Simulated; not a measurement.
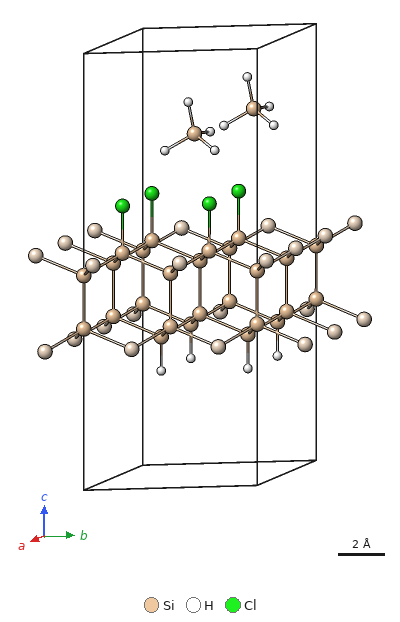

Fig. 1: The structure (ball-and-stick view of the cell of the calculation, with the vacuum cut short, seen slightly off an axis; neighbours outside the cell are drawn fainter).

**Si₁₇H₈Cl₄: single-point calculation**

The run: single-point calculation of Si₁₇H₈Cl₄ (slab, 29 atoms in the cell). Method and program: DFT PBE+D3(BJ), scalar-relativistic, plane waves, PAW, no spin polarisation.

The structure derives from an entry of the Crystallography Open Database. It belongs to a series of runs on one base structure; here: the whole at its places in the relaxed adsorbed structure. Figures and captions count atoms from 1; the log counts them from 0 in places.

## Input
```yaml
crystal:
  lattice:
    - [7.6671877233, 0.0, 0.0]
    - [-3.8335938617, 6.639979344, 0.0]
    - [0.0, 0.0, 27.5705453509]
  atoms:
    - { symbol: Si, position: [0.6666666667, 0.3333333333, 0.3423943879] }
    - { symbol: Si, position: [0.6666666667, 0.8333333333, 0.3423943879] }
    - { symbol: Si, position: [0.1666666667, 0.3333333333, 0.3423943879] }
    - { symbol: Si, position: [0.1666666667, 0.8333333333, 0.3423943879] }
    - { symbol: Si, position: [0.5, 0.5, 0.3707771805] }
    - { symbol: Si, position: [0.5, 0.0, 0.3707771805] }
    - { symbol: Si, position: [0.0, 0.5, 0.3707771805] }
    - { symbol: Si, position: [0.0, 0.0, 0.3707771805] }
    - { symbol: Si, position: [-1.934e-05, 0.4998241339, 0.4558793198] }
    - { symbol: Si, position: [2.99938e-05, 8.7739e-05, 0.4558565467] }
    - { symbol: Si, position: [0.4997049135, 0.499518062, 0.4558201471] }
    - { symbol: Si, position: [0.4999740484, -0.0001345138, 0.4558614459] }
    - { symbol: Si, position: [0.8330745052, 0.6665775251, 0.4836121112] }
    - { symbol: Si, position: [0.8332033735, 0.166532472, 0.4838854864] }
    - { symbol: Si, position: [0.3333914504, 0.6664888997, 0.48375045] }
    - { symbol: Si, position: [0.3332017397, 0.1662834553, 0.4839225485] }
    - { symbol: H, position: [0.666649873, 0.3333059426, 0.2878895715] }
    - { symbol: H, position: [0.6666807975, 0.833178866, 0.2878908598] }
    - { symbol: H, position: [0.1664805548, 0.333358381, 0.2878901325] }
    - { symbol: H, position: [0.1666291933, 0.8333375235, 0.2878906194] }
    - { symbol: Cl, position: [0.8302550277, 0.6666530658, 0.5587415731] }
    - { symbol: Cl, position: [0.8332563223, 0.166995734, 0.5589815455] }
    - { symbol: Cl, position: [0.3332496959, 0.6663830653, 0.5588276798] }
    - { symbol: Cl, position: [0.3325780771, 0.1653831349, 0.5590306601] }
    - { symbol: H, position: [0.9922050612, 0.4652663424, 0.6515083377] }
    - { symbol: Si, position: [1.0332473806, 0.6500124284, 0.6787455806] }
    - { symbol: H, position: [1.0699852126, 0.6266474004, 0.7308730992] }
    - { symbol: H, position: [1.2142703687, 0.8282823245, 0.657987811] }
    - { symbol: H, position: [0.8559269709, 0.6800883202, 0.6747611455] }
basis:
  ecutwfc: 420
kpoints:
  mp_grid: { grid: [3, 3, 1] }
hamiltonian:
  xc: pbe
  dispersion: d3bj
scf:
  occupations: { method: gaussian, width: 0.05 }
output:
  forces: true
  eigenvalues: true
  write_density: true
  volumetric_format: npy
efield:
  axis: 3
  dipole_correction: true
  ramp_width: 0.04
```

Run as:
```bash
dft run input.yaml --threads 4 --pin off --max-ram 10240MiB --backend cpu --events-out ev --progress --plain --runs-dir out
```

## What the program printed
```
Engine: dft, x86_64-unknown-linux-gnu
Pseudopotentials: kind: paw
Pseudopotential: Si, paw, valence charge 4, recommended cutoff 420 eV (normal), Si.paw
Pseudopotential: H, paw, valence charge 1, recommended cutoff 420 eV (normal), H.paw
Pseudopotential: Cl, paw, valence charge 7, recommended cutoff 420 eV (normal), Cl.paw
Functional definition: PBE
  parameter kappa = 0.804
  parameter beta = 0.06672455060314922
  exchange = pbe_x(kappa = kappa, mu = beta*pi^2/3)
  correlation = pbe_c(beta = beta)
Crystal: 29 atoms, lattice volume = 1403.616 Å³
Basis set: ecut = 420 eV, 27351 PW (Γ), exchange–correlation on 108×108×384 points (8 copies of the dense FFT grid, shifted against one another)
Bands: 81, of which v1, the nominal top of the filled ones, is band 52 counted from 1 (51 counted from 0)
Symmetry: 1 space group operations
Space group: P1 (ITA 1), of the structure as read, at distance tolerance 1.1e-4 Å
k-points: 5 of 9 (time reversal used)
Non-local potential: Si, projectors of the file, l = 0: 2, l = 1: 2, l = 2: 2
Non-local potential: H, projectors of the file, l = 0: 2, l = 1: 1
Non-local potential: Cl, projectors of the file, l = 0: 2, l = 1: 2, l = 2: 2
PAW form: soft (Blöchl's): semilocal exchange-correlation on the pseudo side does not see the compensation charge
PAW one-centre angular grid: Si, 110 points (default); XC on 64 Gauss nodes
PAW one-centre angular grid: H, 110 points (default); XC on 64 Gauss nodes
PAW one-centre angular grid: Cl, 110 points (default); XC on 64 Gauss nodes
Initial density: superposition of atomic densities (neutral atoms: chi_scale 0, normalization atom), corrected by the library's trained network
Initial wavefunctions: pseudopotential atomic-orbital guess
Functional: x = pbe(κ = 0.804, μ = 0.2195149727645171), c = pbe(β = 0.06672455060314922)
SCF iter   1: F=—  HF=-15263.442875 eV  |F-HF|=—  |Δ(HF+E_count)|=         —  Δρ=1.60e-3  dr2=2.35e-1  ethr=1.77e-3  p=-0.368 e·Å  D=-4.74e-2 V/Å  ΔV_dip=1.31 eV  dr2_dipole=1.83e-2  V_vac-E_F(+/−)=5.05/3.74 eV  ⟨swp⟩=8.8  Hψ=2335  notcnv=0  defer=30
efield: sawtooth ramp at fractional position 0.9894 (placed from the atoms, in the widest stretch of the axis that holds none; the zero of the levels goes with the place), width 0.0400; the density the first Hamiltonian is built on has a dipole p = -0.368 e·Å; the dipole correction subtracts the counter field D = -4.74e-2 V/Å, which shifts the + side's vacuum level by +1.31 eV against the − side's; the planar-averaged density in the ramp window peaks in size at 3.8e-6 e/Å³
preconditioner: auto → Resta (q_TF=auto, 1.768 Å⁻¹)  ε∞=2.3  [insulator: Δε(μ)=1.240 eV  Ē_g=8.360 eV  σ=0.050 eV  W_gap=1.00  n_scr=122 (ndim 8)  ℏωp=9.7 eV  f_vac=0.584  D(μ)=0.00/eV (n_scr^D=0)  ε∞_Penn≈2.3  vacuum switching on, ρ_ref=5.1e-3 e/Å³]
SCF iter   2: F=—  HF=-15263.414406 eV  |F-HF|=—  |Δ(HF+E_count)|=   2.85e-2  Δρ=7.84e-4  dr2=5.14e-2  ethr=2.26e-4  p=-0.253 e·Å  D=-3.27e-2 V/Å  ΔV_dip=0.90 eV  dr2_dipole=1.23e-2  V_vac-E_F(+/−)=5.07/4.17 eV  ⟨swp⟩=3.2  Hψ=593  notcnv=0  defer=115
SCF iter   3: F=—  HF=-15263.409009 eV  |F-HF|=—  |Δ(HF+E_count)|=   5.40e-3  Δρ=4.18e-4  dr2=4.65e-3  ethr=4.95e-5  p=-0.319 e·Å  D=-4.11e-2 V/Å  ΔV_dip=1.13 eV  dr2_dipole=6.11e-4  V_vac-E_F(+/−)=5.17/4.04 eV  ⟨swp⟩=2.4  Hψ=452  notcnv=0  defer=115
SCF iter   4: F=—  HF=-15263.410668 eV  |F-HF|=—  |Δ(HF+E_count)|=   1.66e-3  Δρ=1.96e-4  dr2=1.08e-3  ethr=4.47e-6  p=-0.304 e·Å  D=-3.92e-2 V/Å  ΔV_dip=1.08 eV  dr2_dipole=7.86e-5  V_vac-E_F(+/−)=5.15/4.07 eV  ⟨swp⟩=2.2  Hψ=531  notcnv=0  defer=115
SCF iter   5: F=—  HF=-15263.411404 eV  |F-HF|=—  |Δ(HF+E_count)|=   7.36e-4  Δρ=4.87e-5  dr2=4.26e-5  ethr=1.04e-6  p=-0.311 e·Å  D=-4.01e-2 V/Å  ΔV_dip=1.11 eV  dr2_dipole=1.07e-6  V_vac-E_F(+/−)=5.19/4.08 eV  ⟨swp⟩=2.0  Hψ=489  notcnv=0  defer=115
SCF iter   6: F=—  HF=-15263.411404 eV  |F-HF|=—  |Δ(HF+E_count)|=   6.46e-7  Δρ=1.61e-5  dr2=3.57e-6  ethr=4.10e-8  p=-0.311 e·Å  D=-4.01e-2 V/Å  ΔV_dip=1.10 eV  dr2_dipole=1.02e-7  V_vac-E_F(+/−)=5.19/4.09 eV  ⟨swp⟩=2.0  Hψ=608  notcnv=0  defer=115
SCF iter   7: F=—  HF=-15263.411409 eV  |F-HF|=—  |Δ(HF+E_count)|=   5.19e-6  Δρ=2.64e-6  dr2=1.45e-7  ethr=3.43e-9  p=-0.311 e·Å  D=-4.01e-2 V/Å  ΔV_dip=1.11 eV  dr2_dipole=1.06e-9  V_vac-E_F(+/−)=5.19/4.09 eV  ⟨swp⟩=2.0  Hψ=529  notcnv=0  defer=115
SCF iter   8: F=-15263.411409 eV  HF=-15263.411409 eV  |F-HF|=3.23e-9  |Δ(HF+E_count)|=   1.79e-7  Δρ=8.39e-7  dr2=1.29e-8  ethr=9.62e-11  p=-0.311 e·Å  D=-4.01e-2 V/Å  ΔV_dip=1.11 eV  dr2_dipole=7.27e-12  V_vac-E_F(+/−)=5.19/4.09 eV  ⟨swp⟩=19.0  Hψ=3070  notcnv=0
SCF 1 converged in 8 iterations: F = -15263.411409 eV  dr2 = 1.29e-8
  greatest PAW one-centre occupation: 0.911 electrons in one spin orbital (limit 2), on the Cl atom at site 22 (counted from 0), in its partial waves of l = 0
```

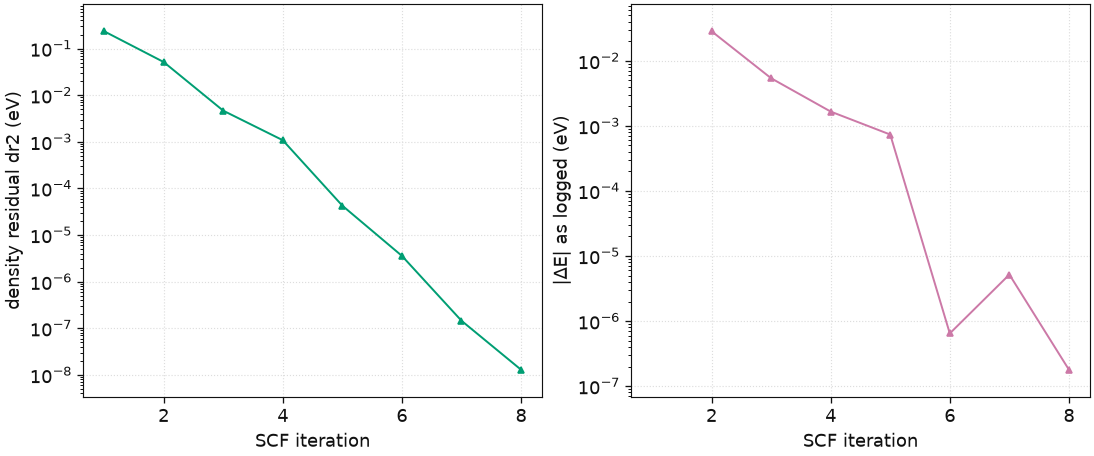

Fig. 2: Convergence of the self-consistent field: density residual dr2 and size of the energy change against the SCF iteration. The residual falls at every step.

```
SCF converged after 8 iterations
Free energy (F): -15263.411409 eV
Harris-Foulkes:  -15263.411409 eV  (|F-HF|=3.23e-9)
Internal energy: -15263.411409 eV  (E = F + TS)
E sigma→0 (E₀):  -15263.411409 eV
Fermi energy:    -1.291391 eV
Dipole field:    D = -0.040082 V/Å  (p = -0.310909 e·Å, saw-weighted, corrected)
Work function:   Φ+ = 5.1937 eV   Φ− = 4.0887 eV
Levels:          The Fermi level and band energies are counted from a zero that moves with the ramp; work functions are not
--- Per-component energies (eV) ---
  E_band       = -760.059257
  E_kinetic    = 1440.084719
  E_local      = -38089.361816  (includes V_loc(G=0)·N_el)
  E_nonlocal   = 568.103888
  E_hartree    = 18366.294948
  E_xc         = -1435.932799
  E_vxc        = -1371.365373  (∫ρ·V_xc dr)
  E_paw        = -11359.423750  (= ΣΔE_a)
  E_vpaw       = -35.364217  (= ΣTr[D̂ρ^β])
  E_aug_tail   = -0.009423  (compensation charges beyond the density's cutoff)
  E_efield     = 0.006231  (sawtooth field / dipole correction)
  E_vefield    = -4.739156  (∫n·V_field dr)
  E_ewald      = 15251.631054
  E_disp       = -4.804461  (pairwise vdW)
  E_smearing   = -0.000000  (= −TS)
  E_closure    = 0.000000  (closes the sum)
  Σ components = -15263.411409   (vs F -15263.411409, Δ=0.00e0)
--- Forces (eV/Å), atoms counted from 1 ---
  atom   1  Si    -0.00084871     0.00046122     0.13714100
  atom   2  Si     0.00059618    -0.00020852     0.14318411
  atom   3  Si     0.00034263     0.00040656     0.13534944
  atom   4  Si    -0.00019950    -0.00011834     0.14118932
  atom   5  Si    -0.00358395    -0.01049911    -0.14697632
  atom   6  Si    -0.00065192     0.00264213    -0.13801816
  atom   7  Si    -0.00138932    -0.00208170    -0.13318150
  atom   8  Si     0.00032364     0.00516385    -0.13868203
  atom   9  Si    -0.00071494    -0.00015327    -0.00019328
  atom  10  Si    -0.00074586    -0.00090293     0.00040857
  atom  11  Si     0.00041696     0.00061194    -0.00071662
  atom  12  Si     0.00015693     0.00001451     0.00172658
  atom  13  Si    -0.00012022     0.00009153     0.00010842
  atom  14  Si     0.00115877     0.00012257     0.00075286
  atom  15  Si     0.00085658    -0.00059375     0.00059860
  atom  16  Si    -0.00058327     0.00076932     0.00041484
  atom  17  H      0.00064835    -0.00007369     0.00011637
  atom  18  H     -0.00063589     0.00026104     0.00026122
  atom  19  H      0.00027612    -0.00021787    -0.00028843
  atom  20  H      0.00023493    -0.00020359     0.00004511
  atom  21  Cl     0.00057983    -0.00003019     0.00096344
  atom  22  Cl    -0.00057973     0.00032101    -0.00096002
  atom  23  Cl     0.00027226     0.00051015    -0.00062548
  atom  24  Cl    -0.00036960    -0.00031399    -0.00066340
  atom  25  H      0.00180187     0.00069966     0.00043466
  atom  26  Si     0.00088396     0.00112853     0.00061819
  atom  27  H      0.00059998     0.00311728    -0.00005227
  atom  28  H     -0.00041854     0.00044294    -0.00138644
  atom  29  H      0.00169045    -0.00136700    -0.00155093
  max |Σ_I F_I| component: 1.79e-5 eV/Å
--- Band table (eV; the first three rows and the last of 5) ---
  k-point 0: bands = ["-17.6039", "-17.3671", "-17.3538", "-17.3511", "-13.2675", "-12.0824", "-11.1298", "-11.1290", "-11.1283", "-10.3319", "-10.3286", "-10.3282", "-9.5781", "-9.2248", "-9.2231", "-9.2190", "-8.5565", "-8.5559", "-8.5546", "-8.3097", "-6.8203", "-6.4873", "-6.4662", "-6.4629", "-6.0007", "-5.9985", "-5.9913", "-5.3564", "-5.3373", "-5.3299", "-5.0250", "-5.0234", "-5.0189", "-4.6013", "-4.5843", "-4.5748", "-4.4225", "-4.4205", "-4.1563", "-4.0025", "-4.0019", "-4.0006", "-3.9968", "-3.9875", "-3.9817", "-3.0722", "-3.0709", "-3.0686", "-2.5844", "-2.5834", "-1.9119", "-1.9110", "-0.6722", "-0.6693", "-0.6674", "-0.1003", "0.0038", "0.0046", "0.0090", "0.3086", "0.3621", "0.3643", "0.3686", "1.4052", "1.4066", "1.4716", "1.4734", "1.4772", "1.6464", "1.7116", "1.7125", "2.4990", "2.8781", "2.8879", "2.8903", "2.9551", "3.3841", "3.3956", "3.4388", "3.5394", "3.7040"]
  k-point 1: bands = ["-17.5445", "-17.4213", "-17.3634", "-17.3516", "-12.9555", "-12.0647", "-11.7836", "-11.2740", "-11.2733", "-10.9497", "-10.2762", "-10.2748", "-9.5746", "-9.1233", "-9.1204", "-8.5216", "-8.2301", "-8.1136", "-8.1108", "-7.4151", "-6.8125", "-6.4586", "-6.4399", "-6.3645", "-5.8610", "-5.8484", "-5.6868", "-5.6751", "-5.6674", "-5.2200", "-5.2026", "-5.1258", "-5.0731", "-4.8769", "-4.8165", "-4.8057", "-4.6283", "-4.5940", "-4.5667", "-4.5525", "-4.4379", "-4.0215", "-4.0109", "-3.9734", "-3.8523", "-3.7636", "-3.6806", "-3.6760", "-3.3419", "-3.1144", "-2.8581", "-2.2947", "-0.5260", "0.1977", "0.2885", "0.3506", "0.3538", "0.8463", "1.0453", "1.1423", "1.1977", "1.2004", "1.5092", "1.5141", "1.5919", "1.9467", "1.9520", "2.1245", "2.1260", "2.1398", "2.2886", "2.5892", "2.9117", "2.9376", "3.0169", "3.0502", "3.2150", "3.4931", "3.5294", "3.6839", "3.7586"]
  k-point 2: bands = ["-17.5444", "-17.4217", "-17.3609", "-17.3539", "-12.9555", "-12.0646", "-11.7836", "-11.2745", "-11.2732", "-10.9495", "-10.2768", "-10.2748", "-9.5750", "-9.1218", "-9.1182", "-8.5236", "-8.2306", "-8.1125", "-8.1109", "-7.4158", "-6.8132", "-6.4557", "-6.4408", "-6.3676", "-5.8579", "-5.8533", "-5.6860", "-5.6737", "-5.6680", "-5.2175", "-5.2043", "-5.1270", "-5.0701", "-4.8743", "-4.8131", "-4.8089", "-4.6309", "-4.5857", "-4.5768", "-4.5580", "-4.4352", "-4.0220", "-4.0088", "-3.9738", "-3.8534", "-3.7636", "-3.6797", "-3.6741", "-3.3419", "-3.1143", "-2.8579", "-2.2948", "-0.5247", "0.2000", "0.2891", "0.3478", "0.3518", "0.8474", "1.0480", "1.1393", "1.1985", "1.1994", "1.5086", "1.5120", "1.5916", "1.9495", "1.9521", "2.1247", "2.1258", "2.1391", "2.2874", "2.5896", "2.9117", "2.9382", "3.0244", "3.0583", "3.2595", "3.4772", "3.5409", "3.7281", "3.8178"]
  k-point 4: bands = ["-17.5444", "-17.4216", "-17.3615", "-17.3532", "-12.9554", "-12.0645", "-11.7836", "-11.2740", "-11.2738", "-10.9495", "-10.2770", "-10.2745", "-9.5753", "-9.1217", "-9.1186", "-8.5232", "-8.2306", "-8.1131", "-8.1120", "-7.4152", "-6.8129", "-6.4520", "-6.4420", "-6.3674", "-5.8557", "-5.8537", "-5.6865", "-5.6721", "-5.6682", "-5.2179", "-5.2025", "-5.1264", "-5.0787", "-4.8746", "-4.8156", "-4.8068", "-4.6320", "-4.5830", "-4.5722", "-4.5609", "-4.4339", "-4.0186", "-4.0100", "-3.9752", "-3.8545", "-3.7634", "-3.6792", "-3.6772", "-3.3426", "-3.1139", "-2.8576", "-2.2942", "-0.5258", "0.1973", "0.2889", "0.3503", "0.3547", "0.8463", "1.0460", "1.1432", "1.1976", "1.2001", "1.5093", "1.5136", "1.5918", "1.9483", "1.9511", "2.1241", "2.1253", "2.1391", "2.2874", "2.5894", "2.9117", "2.9383", "3.0251", "3.0525", "3.2241", "3.5060", "3.5311", "3.7302", "3.7379"]
```

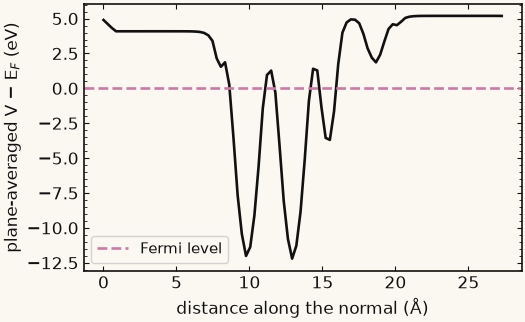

Fig. 3: Plane average of the electrostatic potential energy of an electron across the cell, from the Fermi level. The vacuum level lies 5.19 eV above the Fermi level on the upper side and 4.09 eV on the lower.

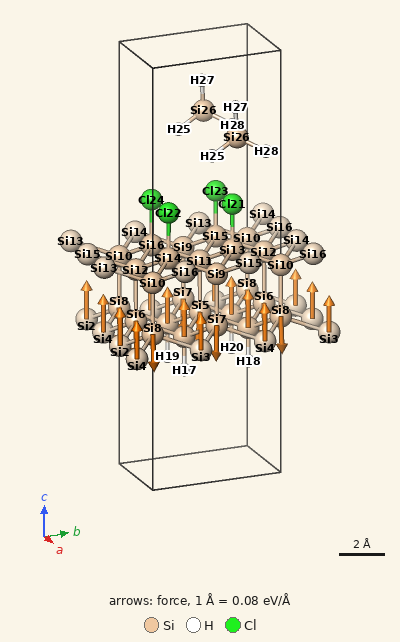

Fig. 4: Forces on the atoms as orange arrows (ball-and-stick view of the cell of the calculation, with the vacuum cut short, seen slightly off an axis; neighbours outside the cell are drawn fainter; atoms are numbered from 1 in the order of the input); the smallest are left out. The largest act on Si5 (0.15 eV/Å); Si2, Si4, Si6, Si8 (0.14 eV/Å); Si1, Si3 (0.14 eV/Å); Si7 (0.13 eV/Å). The geometry is not a stationary point of this energy.

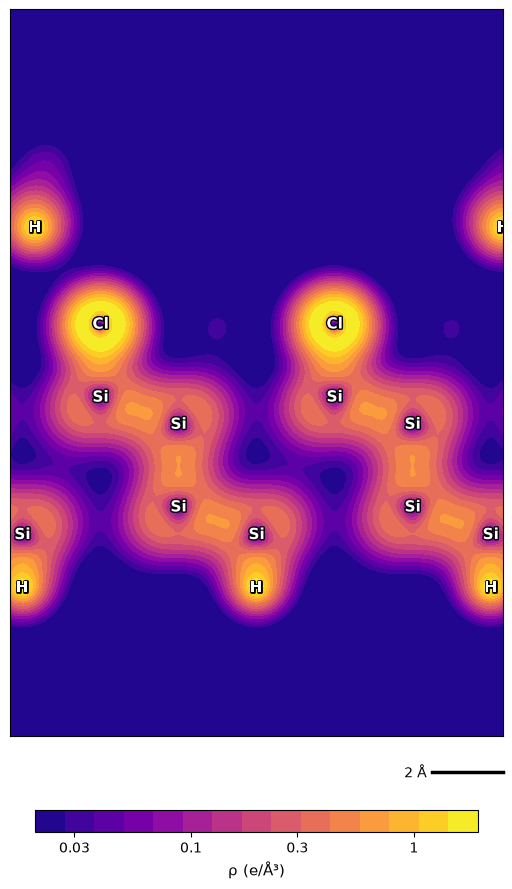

Fig. 5: Valence pseudo-density on the (110) plane of the calculation cell, a cut from vacuum to vacuum. Si–H (1.50 Å): ρ is about 0.71 e/Å³ halfway. Si–Cl (2.07 Å): the density is about 0.87 e/Å³ at the midpoint. Si–Si (2.35 Å): ρ is about 0.58 e/Å³ halfway, a local maximum along the line. The density dies away to nearly zero in the vacuum. The fields are those of the smooth PAW valence density.

## Summary

```tsv
quantity	value
outcome	converged
electrons treated	104
free energy	−15263.4114 eV
work function, top face	5.19 eV
work function, bottom face	4.09 eV
Fermi energy	−1.291 eV
gap on the k-point mesh	1.24 eV
work function (upper face)	5.19 eV
largest force (length of the vector)	0.147 eV/Å
hardware	4 threads of Intel Xeon (Granite Rapids), 32 GiB of memory available, shared host
wall time	11 s (CPU time 41 s)
peak memory	2.6 GiB
```
